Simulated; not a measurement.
# Charge state +2 of V_N in GaN (P6_3mc), part 2 of 2

One charge state (+2) of a vacancy in GaN (P6_3mc), run in a cell of 72 host atoms with 1 N taken out.

Plane-wave PAW DFT, r2SCAN; relaxation and single points of a defect supercell at fixed charge in a uniform background.

So far: The starting structure; Relaxing the atoms, r2SCAN.

**3. Single point on the relaxed structure**

Level of this step: plane-wave PAW DFT, r2SCAN; single point of a charged defect supercell on the structure relaxed with r2SCAN; PAW set soft_1.

Defect states can disperse in a cell of this size, so the energy is taken again at a 2×2×2 shifted mesh, on the relaxed structure. This run also reports how far each state near the gap is spread, and the spin density at the nuclei.

The sampling is now a 2×2×2 shifted mesh.

qp2_M1.point/input.yaml

```yaml
crystal:
  checkpoint: "../qp2_M1.relax.run"
  host: checkpoint
total_charge: 2
basis:
  ecutwfc: 500
  xc_grid: 2
hamiltonian:
  xc: r2scan
  pseudopotentials: { kind: paw, paw: { folder: soft_1 } }
kpoints:
  mp_grid: { grid: [2, 2, 2], shift: [0.5, 0.5, 0.5] }
magnetization:
  spin_polarized: true
  initial_magnetization: 1
  spin_locking: { lock_magnetization: hard }
scf:
  occupations: { method: fermi_dirac, width: 0.01 }
  max_iter: 100
output:
  forces: true
  eigenvalues: true
  charged_corrections:
    epsilon: [5.83, 5.83, 6.02]
    static_epsilon: [10.1, 10.1, 11.19]
    defect_position: [0.555556, 0.444444, 0.437947]
  eigenstates: { localisation: true }
  populations: true
  efg: {}
checkpoint:
  read: "../qp2_M1.relax.run"
  write: "../qp2_M1.point.run"
  compress: false
  write_wavefunctions: false
  write_every: 100000
```

Command:

```
> dft run input.yaml --threads 8 --pin off --max-ram 15073MiB --backend cpu --events-out ev --progress --plain --runs-dir out
```

Numbers of over 12 decimals in the logs are rounded to 6 here.

Log:

```text
[...]
crystal.checkpoint: the structure is that of <dir>, a `relax` run, at its step 6: its result, under r2scan at a charge of 2 e; 71 atoms read, 0 with a starting moment; crystal.structure_sha256 for this input is
[...]
Crystal: 71 atoms, lattice volume = 818.845 Å³
Basis set: ecut = 500 eV, 20899 PW (Γ), exchange–correlation on 144×144×160 points (8 copies of the dense FFT grid, shifted against one another)
Bands: 392, of which v1, the nominal top of the filled ones, is band 321 counted from 1 (320 counted from 0)
Symmetry: 1 space group operations
[...]
k-points: 4 of 8 (time reversal used)
[...]
Stability of the state it starts from, as read at its close in the collinear treatment: not read, because the mixer in use, unlike msr1, does not test its closes by its own steps (another_mixer); its run was given moments
Starting moments: Σ|m| = 1 μB on 71 of 71 sites; this step starts from the density that it was given
[...]
SCF iter  10: F=-149982.679481 eV  HF=-149982.679481 eV  |F-HF|=2.35e-8  |Δ(HF+E_count)|=   6.59e-8  Δρ=1.47e-6 (↑1.44e-6 ↓1.47e-6)  dr2=4.32e-8  dr2_τ=2.52e-10  dr2_m=6.06e-10  M=1.000 μB ∫|m|=1.085 μB  ethr=1.56e-11  ⟨swp⟩=3.5  Hψ=7110  notcnv=0
SCF 1 converged in 10 iterations: F = -149982.679481 eV  dr2 = 4.32e-8
[...]
this state was not tested for a lower state beside it, because the mixer in use, unlike msr1, does not test its closes by its own steps (another_mixer; see scf.mixing.algorithm and scf.lower_state_search)
SCF converged after 10 iterations
Magnetization: 1.0000 μB (321.0000 up, 320.0000 down)
Absolute magnetization: 1.0899 μB (∫|ρ↑−ρ↓|, with the PAW one-centre terms)
[...]
Per-site moments (μB) at R_I (Å): [(-4.95782292884336e-5, 0.796786), (5.8252844507279676e-5, 0.799915), (0.024970, 0.783013), [... 68 left out ...]
Free energy (F): -149982.679481 eV
[...]
Internal energy: -149982.679481 eV  (E = F + TS)
E sigma→0 (E₀):  -149982.679481 eV
Fermi energy:    9.931214 (↑ 11.006331, ↓ 9.760656) eV
[...]
--- Forces (eV/Å), atoms counted from 1 ---
  atom   1  Ga    -0.01029266    -0.00354845    -0.01197564
  atom   2  Ga    -0.00220632    -0.00214000     0.00684651
  [... 23 atoms left out ...]
  atom  26  Ga    -0.01287952     0.04186009    -0.03231908
  [... 1 atom left out ...]
  atom  28  N     -0.00127583     0.02770090    -0.02043242
  [... 4 atoms left out ...]
  atom  33  Ga     0.01565117    -0.01308944    -0.01940974
  atom  34  Ga    -0.03378125     0.02423689    -0.01176720
  atom  35  N      0.00125287    -0.00588019     0.01355149
  [... 6 atoms left out ...]
  atom  42  N     -0.00638118    -0.01548033     0.01187583
  [... 14 atoms left out ...]
  atom  57  Ga    -0.03025933    -0.00919728    -0.03539224
  atom  58  N      0.05462513     0.00985801     0.00930119
  atom  59  N     -0.03674291    -0.03314367    -0.02107160
  [... 6 atoms left out ...]
  atom  66  N      0.01343370    -0.00016884     0.01986661
  [... 5 atoms left out ...]
  max |Σ_I F_I| component: 9.74e-3 eV/Å
--- PAW observables at the nuclei: V_zz in 10²¹ V/m², potentials from the cell's mean, atoms counted from 1 ---
  [... 50 lines on atoms farther from the defect left out ...]
  atom  26  Ga V_zz =   +20.784702   η = 0.0069   by run symmetry: allowed
            electrostatic potential = -4134.416709 V   contact ρ = 191354.060455 e/Å³   contact ρ_s (e/Å³): all electrons +0.437259, valence +0.418765
  [... 2 lines on atoms farther from the defect left out ...]
  atom  28  N  V_zz =    +1.299619   η = 0.6097   by run symmetry: allowed
[...]
atom  33  Ga V_zz =   +23.305770   η = 0.0018   by run symmetry: allowed
[...]
atom  34  Ga V_zz =   +19.877307   η = 0.0085   by run symmetry: allowed
[...]
atom  35  N  V_zz =    +1.331558   η = 0.6026   by run symmetry: allowed
[...]
atom  42  N  V_zz =    +1.370867   η = 0.6117   by run symmetry: allowed
[...]
atom  57  Ga V_zz =   +20.688400   η = 0.0055   by run symmetry: allowed
[...]
atom  58  N  V_zz =    +1.357621   η = 0.6466   by run symmetry: allowed
[...]
atom  59  N  V_zz =    +1.290490   η = 0.6415   by run symmetry: allowed
[...]
atom  66  N  V_zz =    +1.301002   η = 0.7007   by run symmetry: allowed
[...]
F Makov-Payne    = n/a  (the rows are of the electrons' constant alone; dft place-levels tells what screens the charge)
[...]
--- Band table (eV; the first three rows and the last of 8) ---
[...]
[... further k-points left out ...]
--- Löwdin populations: 71 sites ---
  site symbol       q [e]    m [muB]
     0     Ga     12.1215    -0.0020
     1     Ga     12.1222    -0.0020
  [... 23 atoms left out ...]
    25     Ga     12.2119     0.1490
  [... 1 atom left out ...]
    27      N      5.7948     0.0255
  [... 4 atoms left out ...]
    32     Ga     12.1787     0.0954
    33     Ga     12.2223     0.1648
    34      N      5.7951     0.0261
  [... 6 atoms left out ...]
    41      N      5.7910     0.0302
  [... 14 atoms left out ...]
    56     Ga     12.2130     0.1504
    57      N      5.7914     0.0283
    58      N      5.7948     0.0256
  [... 6 atoms left out ...]
    65      N      5.7918     0.0311
  [... 5 atoms left out ...]
  spilling = 0.001701 (of n_electrons = 641.000000)
```

The job ended after 2.9 min (8 threads of Arm Neoverse V2, shared host; peak memory 11 GiB; 23 min of CPU time).

Reading the cycles: dr2 is the Hartree energy of the density residual (eV), the measure of convergence; HF is the Harris–Foulkes estimate of the energy, which meets the free energy F at convergence.

Under r2SCAN at a 2×2×2 shifted mesh the largest force component on this structure is 0.05 eV/Å.

From eigenstates.tsv, first k-point; energies on the run's zero. The participation number counts the atoms that a state is spread over, of 71; bands count from 0.

| spin | band | energy (eV) | occupation | participation | largest share on | share |
| --- | --- | --- | --- | --- | --- | --- |
| down | 314 | 8.620 | 1.00 | 39.4 | N71 | 0.06 |
| down | 315 | 8.716 | 1.00 | 40.9 | N46 | 0.05 |
| down | 316 | 8.733 | 1.00 | 39.9 | N62 | 0.06 |
| down | 317 | 8.799 | 1.00 | 37.5 | N12 | 0.05 |
| down | 318 | 8.987 | 1.00 | 41.7 | N50 | 0.04 |
| down | 319 | 9.050 | 1.00 | 38.0 | N23 | 0.05 |
| down | 320 | 10.519 | 0.00 | 12.5 | Ga34 | 0.15 |
| down | 321 | 12.706 | 0.00 | 14.5 | Ga57 | 0.18 |
| down | 322 | 13.037 | 0.00 | 13.2 | Ga33 | 0.23 |
| down | 323 | 13.120 | 0.00 | 12.7 | Ga34 | 0.21 |
| down | 324 | 13.594 | 0.00 | 44.7 | Ga57 | 0.08 |
| up | 315 | 8.703 | 1.00 | 40.8 | N46 | 0.05 |
| up | 316 | 8.721 | 1.00 | 39.5 | N62 | 0.06 |
| up | 317 | 8.787 | 1.00 | 37.7 | N12 | 0.05 |
| up | 318 | 8.974 | 1.00 | 41.4 | N50 | 0.04 |
| up | 319 | 9.039 | 1.00 | 37.5 | N23 | 0.05 |
| up | 320 | 9.577 | 1.00 | 14.5 | Ga34 | 0.14 |
| up | 321 | 12.438 | 0.00 | 11.2 | Ga57 | 0.20 |
| up | 322 | 12.791 | 0.00 | 12.8 | Ga34 | 0.21 |
| up | 323 | 12.832 | 0.00 | 11.7 | Ga33 | 0.23 |
| up | 324 | 13.503 | 0.00 | 55.1 | Ga57 | 0.06 |
| up | 325 | 14.117 | 0.00 | 50.8 | Ga26 | 0.05 |

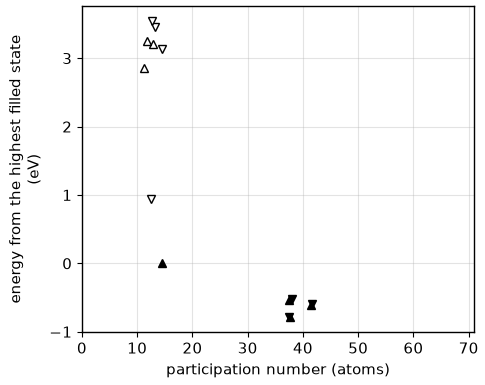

States next to the filling edge at the first k-point: energy against spread. Filled marks are occupied, open marks empty; triangles up and down are the spins.

Under r2SCAN at the first k-point of a 2×2×2 shifted mesh, the highest filled state is spin up, spread over 15 of 71 atoms, and the lowest empty one, 0.94 eV above it, is spin down, spread over 12 of 71 atoms.

Valence electrons by atom (Löwdin), nearest atoms first, with the excess over far atoms of the same element, which can also hold differences between inequivalent host sites (the log counts sites from 0):

| atom | distance from the centre (Å) | electrons | excess |
| --- | --- | --- | --- |
| Ga34 | 2.11 | 12.222 | 0.094 |
| Ga57 | 2.13 | 12.213 | 0.084 |
| Ga26 | 2.14 | 12.212 | 0.083 |
| Ga33 | 2.21 | 12.179 | 0.050 |
| N58 | 3.17 | 5.791 | -0.014 |
| N42 | 3.17 | 5.791 | -0.014 |
| N66 | 3.17 | 5.792 | -0.013 |
| N59 | 3.17 | 5.795 | -0.010 |

The atoms' spheres hold 0.38 of the 1 μB, none over 0.03 μB.

Contact couplings A = (2/3) μ0 ge μB gN μN ρs / (2S h), for each element's most abundant magnetic isotope:

| atom | isotope | distance from the centre (Å) | contact spin density (e/Å³) | A (MHz) |
| --- | --- | --- | --- | --- |
| Ga34 | 69Ga | 2.11 | 0.675 | 107.6 |
| Ga57 | 69Ga | 2.13 | 0.454 | 72.4 |
| Ga26 | 69Ga | 2.14 | 0.437 | 69.7 |
| Ga36 | 69Ga | 3.24 | 0.280 | 44.7 |
| Ga10 | 69Ga | 4.90 | 0.194 | 30.9 |
| Ga41 | 69Ga | 4.90 | 0.193 | 30.8 |
| Ga33 | 69Ga | 2.21 | -0.145 | -23.0 |
| Ga18 | 69Ga | 4.90 | 0.138 | 21.9 |
| Ga44 | 69Ga | 4.55 | -0.0273 | -4.4 |
| Ga60 | 69Ga | 4.56 | -0.0273 | -4.4 |

From the caveats of place-levels on the r2SCAN run of this state at a 2×2×2 shifted mesh, each cut to its opening words:

- charge +2 (1 μB): it parts from the run at its places by a charge that spreads by about 1.7 Å along one vector (1.4 Å or more is wide), by its potential at epsilon [5.83, 5.83, [...]
- charge +2 (1 μB): its alignment with the host at atomic sites is doubtful: the mean over the far sites moves by -0.0794 eV from their farther parts to their nearer, more than [...]
- charge +2 (1 μB): flagged: stability check not made

**4. Outcome**

```yaml
charge: +2
total_moment: 1.00 μB, locked in the input
energy_gained_in_the_first_finished_relaxation_of_this_state_as_set_up: 2.40 eV, from the randomly displaced start
largest_displacement_from_the_ideal_sites: 0.26 Å
atoms_nearest_to_the_centre: Ga 2.11, Ga 2.13, Ga 2.14, Ga 2.21, N 3.17, N 3.17, N 3.17, N 3.17, N 3.18, N 3.18, N 3.18, N 3.18, N 3.18, N 3.18 Å
highest_filled_state_at_the_first_k_point: spin up, spread over 15 of 71 atoms
lowest_empty_state_at_the_first_k_point: 0.94 eV above it, spin down, spread over 12 of 71 atoms
largest_contact_hyperfine_coupling: 108 MHz (69Ga, Ga34)
```

What this shows: At charge +2 the cell relaxes by 2.40 eV from its start (a figure that depends in part on that start) in its first finished relaxation; after the last one (r2SCAN) atoms stand up to 0.26 Å from the ideal sites; at the first k-point the highest filled state is spread over 15 of 71 atoms and the lowest empty one lies 0.94 eV above it. place-levels (r2SCAN) holds charge +2 at 1 μB, and puts (+3/+2) at -0.23 eV and (+2/+1) at -0.18 eV above the valence top, with a gap of 2.35 eV. The energy fell by 2.401 eV from the randomly displaced start; against the sites as typed, Ga33 ends farthest off, by 0.26 Å, once the mean shift is taken out. Against a neutral run at the same places, place-levels reads the difference in charge as wide (1.69 Å where it is widest against the cell, wide from 1.43 Å); the carrier so read can be that of either run. Limits: r2SCAN makes the gap too small and tends to spread out bound carriers.

[Logs are printed without paths, hosts, clocks, repeated set-up lines and the standing remarks that a program may print on its own settings, such as how far it seeks lower states.]

[Hosts, paths, dates, database ids (printed as entryN), source tags and the programs' standing remarks are cut or masked in the printed files.]

[A defect's name tells the site on which it was built; relaxed atoms can leave that site.]

[For some hosts the program warned that the k-mesh of the response run may be too coarse for force constants and the static dielectric constant; such warnings are not shown here.]
